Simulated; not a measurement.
# GaNHS (sextet): one geometry, many settings

What do other methods and options give for GaNHS (sextet) at this geometry, and how long do they take?

Computed with an electronic-structure code, Gaussian basis. Level: the settings change from run to run.

26 further runs of the same task are left out: 7 for a known fault of the program, 10 that didn't finish, 9 set aside as unsound or not needed. Runs told in other sessions of the task aren't counted.

## Step 1: The system

The geometry is a PBE0/def2-TZVP stationary point (not a proven minimum) of the parent state, kept for this charge and spin. No spin-orbit coupling is included. The filled d shell of Ga may be among the frozen orbitals whatever the setting's name suggests.

4 atoms, charge 0, spin multiplicity 6.

Atoms are counted from 1 here; the program's logs count them from 0.

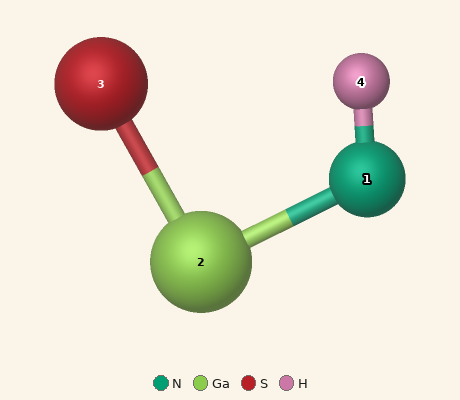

The structure; nitrogen teal, gallium green, sulfur red, hydrogen pink; atoms are numbered from 1 in the order of the file.

## Step 2: CCSDT on UHF/6-31G

File in.yaml:

```yaml
crystal:
  periodic: [false, false, false]
  atoms:
    - {symbol: N, position_ang: [0.000000, -1.403476, 1.173608]}
    - {symbol: Ga, position_ang: [0.000000, 0.426448, 0.478262]}
    - {symbol: S, position_ang: [0.000000, -0.247562, -1.566231]}
    - {symbol: H, position_ang: [0.000000, -2.120276, 0.433493]}
basis:
  gaussian: {orbitals: 6-31G}
magnetization: {spin_polarized: true, initial_magnetization: 5}
correlation: {method: ccsdt, electrons: outside_noble_gas}
scf: {omitted_lower_state_checks: [cluster_reference]}
```

Launch:

```sh
$ dft run in.yaml --threads 1 --pin off --events-out ev --progress --plain --max-ram 2393MiB
```

What it wrote:

```text
Functional definition: HF
  name "HF"
  cite "Fock, Z. Phys. 61, 126 (1930) doi:10.1007/BF01340294"
  parent pbe
  exchange = exact_x
  correlation = 0
these checks for a lower state are left out or cut short: cluster_reference
1014 factors; integrals over basis functions are off by at most 2.2e-7 eV
mean field evaluation 1: about -64632.2261 eV, gradient 1.1e1 eV
mean field evaluation 2: about -64632.3245 eV, gradient 1.2e1 eV
mean field evaluation 4: about -64634.1253 eV, gradient 2.6e0 eV
mean field evaluation 8: about -64634.4692 eV, gradient 5.4e-1 eV
mean field evaluation 16: about -64634.4880 eV, gradient 1.6e-6 eV
mean field evaluation 32: about -64632.2347 eV, gradient 2.2e-6 eV
mean field evaluation 64: about -64634.0073 eV, gradient 3.0e0 eV
mean field evaluation 96: about -64634.1896 eV, gradient 3.9e-1 eV
mean field evaluation 128: about -64634.0052 eV, gradient 2.7e0 eV
mean field -64634.48796465 eV, -2375.2736218714 hartree, gradient 1.6e-6 eV, S^2 8.772311; 11 other end points of the search recorded, 0 dependent functions left out
20 core orbitals not correlated, not the lowest: weight in the atoms' cores, before any rotation towards them, 0.945 or more for the frozen orbitals, at most 0.063 for the correlated occupied ones
reference -64634.48796465 eV, -2375.2736218714 hartree; 10, 5 occupied and 23, 28 virtual orbitals, 1014 factors
second order -2.91481338 eV of doubles, -0.00000000 eV of singles
cycle   1  -3.33112964 eV  change   -4.2e-1 eV  update   8.4e-2
cycle   2  -3.59211616 eV  change   -2.6e-1 eV  update   4.0e-2
cycle   3  -3.72605278 eV  change   -1.3e-1 eV  update   3.3e-2
cycle   4  -3.76488754 eV  change   -3.9e-2 eV  update   2.0e-2
cycle   5  -3.77591993 eV  change   -1.1e-2 eV  update   1.3e-2
cycle   6  -3.78777680 eV  change   -1.2e-2 eV  update   7.3e-3
cycle   7  -3.79039125 eV  change   -2.6e-3 eV  update   4.1e-3
cycle   8  -3.79278898 eV  change   -2.4e-3 eV  update   2.5e-3
cycle   9  -3.79371025 eV  change   -9.2e-4 eV  update   1.4e-3
cycle  10  -3.79301485 eV  change    7.0e-4 eV  update   7.7e-4
cycle  11  -3.79299932 eV  change    1.6e-5 eV  update   4.2e-4
cycle  12  -3.79340791 eV  change   -4.1e-4 eV  update   2.4e-4
cycle  13  -3.79338543 eV  change    2.2e-5 eV  update   1.4e-4
cycle  14  -3.79351457 eV  change   -1.3e-4 eV  update   8.5e-5
cycle  15  -3.79347501 eV  change    4.0e-5 eV  update   5.5e-5
cycle  16  -3.79346442 eV  change    1.1e-5 eV  update   3.9e-5
cycle  17  -3.79346185 eV  change    2.6e-6 eV  update   2.6e-5
cycle  18  -3.79346368 eV  change   -1.8e-6 eV  update   1.6e-5
cycle  19  -3.79347228 eV  change   -8.6e-6 eV  update   1.0e-5
cycle  20  -3.79347145 eV  change    8.2e-7 eV  update   5.9e-6
cycle  21  -3.79347035 eV  change    1.1e-6 eV  update   3.8e-6
cycle  22  -3.79347001 eV  change    3.4e-7 eV  update   2.2e-6
cycle  23  -3.79347027 eV  change   -2.5e-7 eV  update   1.3e-6
Total energy: -64638.28143491 eV, -2375.4130293323 hartree
Checks for a lower state left out: cluster_reference
```

It took 31 s on 1 thread of Arm Neoverse N1, shared host.

From the report: ⟨S²⟩ of the determinant 8.772 (pure sextet: 8.75); correlation -3.7935 eV; T1 0.041; largest double amplitude 0.05.

## Step 3: CCSD/cc-pVDZ

Changes to in.yaml since step 2:

```diff
@@ -8,5 +8,5 @@
 basis:
-  gaussian: {orbitals: 6-31G}
+  gaussian: {orbitals: cc-pVDZ}
 magnetization: {spin_polarized: true, initial_magnetization: 5}
-correlation: {method: ccsdt, electrons: outside_noble_gas}
-scf: {omitted_lower_state_checks: [cluster_reference]}
+hamiltonian: {xc: {name: r2SCAN}}
+correlation: {method: ccsd, electrons: outside_noble_gas}
```

The command is unchanged.

What it wrote:

```text
Functional definition: r2SCAN
  name "r2SCAN"
  cite "Furness, Kaplan, Ning, Perdew & Sun, J. Phys. Chem. Lett. 11, 8208 (2020) doi:10.1021/acs.jpclett.0c02405"
  cite "Furness, Kaplan, Ning, Perdew & Sun, J. Phys. Chem. Lett. 11, 9248 (2020) doi:10.1021/acs.jpclett.0c03077"
  parent r2scan
  parameter k0 = 0.174
  parameter k1 = 0.065
  parameter a1 = 4.9479
  exchange = r2scan_x(k0 = k0, k1 = k1, a1 = a1)
  correlation = r2scan_c
698 factors; integrals over basis functions are off by at most 1.3e-3 eV
mean field evaluation 1: about -64697.0778 eV, gradient 4.5e1 eV
mean field evaluation 2: about -64697.0742 eV, gradient 4.5e1 eV
mean field evaluation 4: about -64709.7980 eV, gradient 1.2e1 eV
mean field evaluation 8: about -64710.4644 eV, gradient 9.9e-1 eV
mean field evaluation 16: about -64710.4687 eV, gradient 2.2e-4 eV
mean field evaluation 32: about -64709.9917 eV, gradient 1.9e-6 eV
mean field evaluation 64: about -64710.1324 eV, gradient 3.7e0 eV
mean field evaluation 96: about -64701.4031 eV, gradient 1.6e1 eV
mean field -64710.46871586 eV, -2378.0658629769 hartree, gradient 3.2e-6 eV, S^2 8.766021; 7 other end points of the search recorded, 0 dependent functions left out
20 core orbitals not correlated: weight in the atoms' cores, before any rotation towards them, 0.753 or more for the frozen orbitals, at most 0.273 for the correlated occupied ones
reference -64643.07061924 eV, -2375.5890286100 hartree; 10, 5 occupied and 34, 39 virtual orbitals, 698 factors
second order -7.44456562 eV of doubles, -0.36601331 eV of singles
cycle   1  -8.14807243 eV  change   -6.3e-1 eV  update   7.1e-2
cycle   2  -8.39039135 eV  change   -2.4e-1 eV  update   2.8e-2
cycle   3  -8.48043872 eV  change   -9.0e-2 eV  update   1.3e-2
cycle   4  -8.48599364 eV  change   -5.6e-3 eV  update   6.7e-3
cycle   5  -8.48832439 eV  change   -2.3e-3 eV  update   3.9e-3
cycle   6  -8.48951662 eV  change   -1.2e-3 eV  update   2.5e-3
cycle   7  -8.49088108 eV  change   -1.4e-3 eV  update   1.4e-3
cycle   8  -8.49109160 eV  change   -2.1e-4 eV  update   6.5e-4
cycle   9  -8.49099016 eV  change    1.0e-4 eV  update   2.8e-4
cycle  10  -8.49105686 eV  change   -6.7e-5 eV  update   1.3e-4
cycle  11  -8.49105043 eV  change    6.4e-6 eV  update   6.7e-5
cycle  12  -8.49106060 eV  change   -1.0e-5 eV  update   3.0e-5
cycle  13  -8.49104404 eV  change    1.7e-5 eV  update   1.2e-5
WARN: these amplitudes may be one of several solutions (largest doubles amplitude 0.04, level shift 1.20 eV)
Total energy: -64651.56166328 eV, -2375.9010687231 hartree
```

Run time: 54 s. Hardware: 1 thread of Arm Neoverse N1, shared host.

From the report: ⟨S²⟩ of the determinant 8.766 (pure sextet: 8.75); correlation -8.4910 eV; T1 0.026; largest double amplitude 0.04. The orbitals are Kohn-Sham ones, so correlation energy and T1 don't compare with those on Hartree-Fock orbitals. The report flags that the cluster equations may have other roots.

## Step 4: HF (UHF)/cc-pVDZ

Changes to in.yaml since step 3:

```diff
@@ -10,3 +10,3 @@
 magnetization: {spin_polarized: true, initial_magnetization: 5}
-hamiltonian: {xc: {name: r2SCAN}}
-correlation: {method: ccsd, electrons: outside_noble_gas}
+hamiltonian: {xc: hf}
+output: {forces: true, orbitals: {seedname: orbitals}}
```

Launched as before.

What it wrote:

```text
Functional definition: HF
  name "HF"
  cite "Fock, Z. Phys. 61, 126 (1930) doi:10.1007/BF01340294"
  parent pbe
  exchange = exact_x
  correlation = 0
698 factors; integrals over basis functions are off by at most 1.3e-3 eV
mean field evaluation 1: about -64641.7845 eV, gradient 1.2e1 eV
mean field evaluation 2: about -64641.8352 eV, gradient 1.2e1 eV
mean field evaluation 4: about -64643.7490 eV, gradient 2.9e0 eV
mean field evaluation 8: about -64644.1537 eV, gradient 3.2e-1 eV
mean field evaluation 16: about -64644.1608 eV, gradient 2.7e-5 eV
mean field evaluation 32: about -64644.1010 eV, gradient 3.1e-1 eV
mean field evaluation 64: about -64644.0890 eV, gradient 2.3e0 eV
mean field evaluation 96: about -64643.8649 eV, gradient 5.4e-1 eV
mean field evaluation 128: about -64626.8254 eV, gradient 2.7e1 eV
mean field evaluation 160: about -64632.7793 eV, gradient 1.1e1 eV
mean field -64644.16080385 eV, -2375.6290921556 hartree, gradient 9.7e-6 eV, S^2 8.779791; 8 other end points of the search recorded, 0 dependent functions left out
the calculation of the forces begins
reference -64644.16080385 eV, -2375.6290921556 hartree; 30, 25 occupied and 34, 39 virtual orbitals, 698 factors
Total energy: -64644.16080385 eV, -2375.6290921556 hartree
Atom 0 at     0.000000    -1.403476     1.173608 Å, force    -0.000000    -2.766332    -0.001728 eV/Å
Atom 1 at     0.000000     0.426448     0.478262 Å, force     0.000000     4.095943     1.827949 eV/Å
Atom 2 at     0.000000    -0.247562    -1.566231 Å, force     0.000000    -0.842138    -2.581296 eV/Å
Atom 3 at     0.000000    -2.120276     0.433493 Å, force    -0.000000    -0.487474     0.755075 eV/Å
Dipole moment:    -0.000000    -0.644298     0.286787 e Å
```

It took 12 s on 1 thread of Arm Neoverse N1, shared host.

From the report: ⟨S²⟩ of the determinant 8.780 (pure sextet: 8.75).

## Step 5: CCSD on UHF/cc-pVDZ

Changes to in.yaml since step 4:

```diff
@@ -8,5 +8,6 @@
 basis:
-  gaussian: {orbitals: cc-pVDZ}
+  gaussian: {orbitals: cc-pVDZ, fitting: {mean_field: def2-universal-jkfit}}
 magnetization: {spin_polarized: true, initial_magnetization: 5}
-hamiltonian: {xc: hf}
-output: {forces: true, orbitals: {seedname: orbitals}}
+correlation: {method: ccsd, electrons: outside_noble_gas, diis_vectors: 1}
+scf: {lower_state_search: full}
+output: {forces: true}
```

Same command.

What it wrote:

```text
Functional definition: HF
  name "HF"
  cite "Fock, Z. Phys. 61, 126 (1930) doi:10.1007/BF01340294"
  parent pbe
  exchange = exact_x
  correlation = 0
489 factors; integrals over basis functions are off by at most 2.1e-1 eV
mean field evaluation 1: about -64641.8333 eV, gradient 1.2e1 eV
mean field evaluation 2: about -64643.3428 eV, gradient 7.1e0 eV
mean field evaluation 4: about -64643.9793 eV, gradient 1.6e0 eV
mean field evaluation 8: about -64644.1559 eV, gradient 1.4e-1 eV
mean field evaluation 16: about -64644.1219 eV, gradient 7.1e-1 eV
mean field evaluation 32: about -64641.9082 eV, gradient 4.6e-2 eV
mean field evaluation 64: about -64643.8343 eV, gradient 2.4e-2 eV
mean field evaluation 96: about -64630.8013 eV, gradient 2.8e1 eV
mean field evaluation 128: about -64641.7352 eV, gradient 1.6e-2 eV
mean field evaluation 160: about -64638.5264 eV, gradient 5.8e0 eV
mean field evaluation 192: about -64641.7319 eV, gradient 2.1e-1 eV
mean field evaluation 224: about -64643.7594 eV, gradient 1.2e0 eV
mean field evaluation 256: about -64641.9083 eV, gradient 2.9e-3 eV
mean field evaluation 288: about -64637.4873 eV, gradient 1.6e1 eV
mean field evaluation 320: about -64638.9201 eV, gradient 1.0e1 eV
mean field evaluation 352: about -64643.8341 eV, gradient 5.2e-2 eV
mean field evaluation 384: about -64641.8270 eV, gradient 2.3e-2 eV
mean field evaluation 416: about -64639.8645 eV, gradient 2.7e0 eV
mean field evaluation 448: about -64639.9217 eV, gradient 2.6e0 eV
mean field evaluation 480: about -64644.1569 eV, gradient 1.0e-2 eV
mean field evaluation 512: about -64642.2866 eV, gradient 3.0e0 eV
mean field evaluation 544: about -64641.7641 eV, gradient 1.8e0 eV
mean field evaluation 576: about -64641.7350 eV, gradient 4.1e-2 eV
mean field evaluation 608: about -64641.7598 eV, gradient 7.9e-4 eV
mean field evaluation 640: about -64641.9083 eV, gradient 1.5e-6 eV
mean field -64644.15685579 eV, -2375.6289470669 hartree, gradient 2.0e-6 eV, S^2 8.779795; 20 other end points of the search recorded, 0 dependent functions left out
determinant -64644.15685579 eV, -2375.6289470669 hartree, with singles and doubles -64651.88565179 eV, -2375.9129750811 hartree
determinant -64643.83433495 eV, -2375.6170946447 hartree, with singles and doubles -64651.49810822 eV, -2375.8987331176 hartree
determinant -64641.90829399 eV, -2375.5463139448 hartree, with singles and doubles -64649.70265501 eV, -2375.8327514293 hartree
determinant -64641.82697151 eV, -2375.5433253991 hartree, with singles and doubles -64649.98371173 eV, -2375.8430800733 hartree
determinant -64641.75980887 eV, -2375.5408572173 hartree, with singles and doubles -64649.39888432 eV, -2375.8215880623 hartree
determinant -64641.73516076 eV, -2375.5399514162 hartree, with singles and doubles -64649.60396471 eV, -2375.8291246277 hartree
determinant -64640.94799408 eV, -2375.5110235741 hartree, with singles and doubles -64649.46745309 eV, -2375.8241079180 hartree
determinant -64644.15685579 eV, -2375.6289470669 hartree, with singles and doubles -64651.89817955 eV, -2375.9134354681 hartree
determinant -64643.83433495 eV, -2375.6170946447 hartree, with singles and doubles -64651.50765224 eV, -2375.8990838539 hartree
20 core orbitals not correlated, not the lowest: weight in the atoms' cores, before any rotation towards them, 0.843 or more for the frozen orbitals, at most 0.203 for the correlated occupied ones
reference -64644.15685579 eV, -2375.6289470669 hartree; 10, 5 occupied and 34, 39 virtual orbitals, 489 factors
second order -6.54543717 eV of doubles, -0.00000000 eV of singles
cycle   1  -7.74132108 eV  change    2.7e-6 eV  update   2.0e-6
cycle   2  -7.74131873 eV  change    2.3e-6 eV  update   1.4e-6
cycle   3  -7.74131791 eV  change    8.2e-7 eV  update   6.3e-7
cycle   4  -7.74131772 eV  change    1.9e-7 eV  update   3.4e-7
cycle   5  -7.74131763 eV  change    8.6e-8 eV  update   2.1e-7
cycle   6  -7.74131752 eV  change    1.1e-7 eV  update   1.6e-7
cycle   7  -7.74131741 eV  change    1.1e-7 eV  update   1.1e-7
the calculation of the forces begins
Total energy: -64651.89817320 eV, -2375.9134352346 hartree
Atom 0 at     0.000000    -1.403476     1.173608 Å, force    -0.000000    -1.814036     0.548954 eV/Å
Atom 1 at     0.000000     0.426448     0.478262 Å, force     0.000000     3.792037     2.285371 eV/Å
Atom 2 at     0.000000    -0.247562    -1.566231 Å, force     0.000000    -1.082045    -2.788860 eV/Å
Atom 3 at     0.000000    -2.120276     0.433493 Å, force     0.000000    -0.895956    -0.045465 eV/Å
Dipole moment:    -0.000000    -0.530689    -0.019589 e Å
```

It took 64 s on 1 thread of Arm Neoverse N1, shared host.

From the report: ⟨S²⟩ of the determinant 8.780 (pure sextet: 8.75); correlation -7.7413 eV; T1 0.040; largest double amplitude 0.03.

## Step 6: CCSDT/6-31G

File in.yaml:

```yaml
crystal:
  periodic: [false, false, false]
  atoms:
    - {symbol: N, position_ang: [0.000000, -1.403476, 1.173608]}
    - {symbol: Ga, position_ang: [0.000000, 0.426448, 0.478262]}
    - {symbol: S, position_ang: [0.000000, -0.247562, -1.566231]}
    - {symbol: H, position_ang: [0.000000, -2.120276, 0.433493]}
basis:
  gaussian: {orbitals: 6-31G}
magnetization: {spin_polarized: false, initial_magnetization: 5}
hamiltonian: {xc: {name: r2SCAN}}
correlation: {method: ccsdt, electrons: outside_noble_gas}
accuracy: high
```

Launched as before.

What it wrote:

```text
Functional definition: r2SCAN
  name "r2SCAN"
  cite "Furness, Kaplan, Ning, Perdew & Sun, J. Phys. Chem. Lett. 11, 8208 (2020) doi:10.1021/acs.jpclett.0c02405"
  cite "Furness, Kaplan, Ning, Perdew & Sun, J. Phys. Chem. Lett. 11, 9248 (2020) doi:10.1021/acs.jpclett.0c03077"
  parent r2scan
  parameter k0 = 0.174
  parameter k1 = 0.065
  parameter a1 = 4.9479
  exchange = r2scan_x(k0 = k0, k1 = k1, a1 = a1)
  correlation = r2scan_c
1040 factors; integrals over basis functions are off by at most 4.0e-9 eV
mean field evaluation 1: about -64683.5640 eV, gradient 6.3e1 eV
mean field evaluation 2: about -64683.5536 eV, gradient 6.3e1 eV
mean field evaluation 4: about -64684.3221 eV, gradient 5.0e1 eV
mean field evaluation 8: about -64699.9150 eV, gradient 7.1e0 eV
mean field evaluation 16: about -64700.1915 eV, gradient 3.0e-2 eV
mean field evaluation 32: about -64683.5640 eV, gradient 6.3e1 eV
mean field evaluation 64: about -64699.7539 eV, gradient 4.2e-5 eV
mean field evaluation 96: about -64699.8549 eV, gradient 1.3e0 eV
mean field evaluation 128: about -64699.7550 eV, gradient 1.1e-1 eV
mean field -64700.19148536 eV, -2377.6881817222 hartree, gradient 9.5e-8 eV, S^2 8.750000; 8 other end points of the search recorded, 0 dependent functions left out
mean field evaluation 160: about -64634.4692 eV, gradient 5.4e-1 eV
mean field evaluation 192: about -64634.3423 eV, gradient 4.8e-1 eV
20 core orbitals not correlated, not the lowest: weight in the atoms' cores, before any rotation towards them, 0.808 or more for the frozen orbitals, at most 0.222 for the correlated occupied ones
reference -64633.32888669 eV, -2375.2310265420 hartree; 10, 5 occupied and 23, 28 virtual orbitals, 1040 factors
second order -3.74745696 eV of doubles, -0.49843234 eV of singles
cycle   1  -4.29261743 eV  change   -4.0e-1 eV  update   7.0e-2
cycle   2  -4.56587364 eV  change   -2.7e-1 eV  update   3.6e-2
cycle   3  -4.72207396 eV  change   -1.6e-1 eV  update   1.9e-2
cycle   4  -4.73641467 eV  change   -1.4e-2 eV  update   9.2e-3
cycle   5  -4.74256587 eV  change   -6.2e-3 eV  update   5.1e-3
cycle   6  -4.74434158 eV  change   -1.8e-3 eV  update   3.4e-3
cycle   7  -4.74603712 eV  change   -1.7e-3 eV  update   2.2e-3
cycle   8  -4.74779812 eV  change   -1.8e-3 eV  update   1.4e-3
cycle   9  -4.74757389 eV  change    2.2e-4 eV  update   8.8e-4
cycle  10  -4.74718952 eV  change    3.8e-4 eV  update   5.2e-4
cycle  11  -4.74753669 eV  change   -3.5e-4 eV  update   3.3e-4
cycle  12  -4.74746266 eV  change    7.4e-5 eV  update   2.0e-4
cycle  13  -4.74760423 eV  change   -1.4e-4 eV  update   1.2e-4
cycle  14  -4.74756544 eV  change    3.9e-5 eV  update   7.0e-5
cycle  15  -4.74755697 eV  change    8.5e-6 eV  update   4.2e-5
cycle  16  -4.74755331 eV  change    3.7e-6 eV  update   2.4e-5
cycle  17  -4.74754450 eV  change    8.8e-6 eV  update   1.4e-5
cycle  18  -4.74754335 eV  change    1.2e-6 eV  update   8.7e-6
cycle  19  -4.74754110 eV  change    2.2e-6 eV  update   5.3e-6
cycle  20  -4.74753967 eV  change    1.4e-6 eV  update   3.1e-6
cycle  21  -4.74754066 eV  change   -9.8e-7 eV  update   2.1e-6
cycle  22  -4.74754063 eV  change    2.6e-8 eV  update   1.3e-6
cycle  23  -4.74754054 eV  change    9.3e-8 eV  update   8.2e-7
cycle  24  -4.74754063 eV  change   -9.1e-8 eV  update   5.7e-7
cycle  25  -4.74754042 eV  change    2.0e-7 eV  update   3.9e-7
cycle  26  -4.74754046 eV  change   -3.4e-8 eV  update   2.4e-7
cycle  27  -4.74754034 eV  change    1.1e-7 eV  update   1.3e-7
cycle  28  -4.74754029 eV  change    5.9e-8 eV  update   7.9e-8
cycle  29  -4.74754026 eV  change    2.3e-8 eV  update   5.1e-8
cycle  30  -4.74754026 eV  change  -5.8e-10 eV  update   3.4e-8
cycle  31  -4.74754025 eV  change    1.1e-8 eV  update   2.4e-8
cycle  32  -4.74754024 eV  change    7.7e-9 eV  update   1.8e-8
cycle  33  -4.74754024 eV  change    7.9e-9 eV  update   1.1e-8
cycle  34  -4.74754023 eV  change    2.3e-9 eV  update   6.4e-9
cycle  35  -4.74754023 eV  change    1.9e-9 eV  update   3.6e-9
cycle  36  -4.74754023 eV  change    1.2e-9 eV  update   2.1e-9
cycle  37  -4.74754023 eV  change   3.7e-10 eV  update   1.3e-9
WARN: these amplitudes may be one of several solutions (largest doubles amplitude 0.06, level shift 2.41 eV)
Total energy: -64638.07642692 eV, -2375.4054954274 hartree
```

Wall time 2.4 min (1 thread of Arm Neoverse N1, shared host); peak memory 0.37 GiB.

From the report: correlation -4.7475 eV; T1 0.032; largest double amplitude 0.06. The orbitals are Kohn-Sham ones, so correlation energy and T1 don't compare with those on Hartree-Fock orbitals. The report flags that the cluster equations may have other roots.

[end of part 1 of 2]
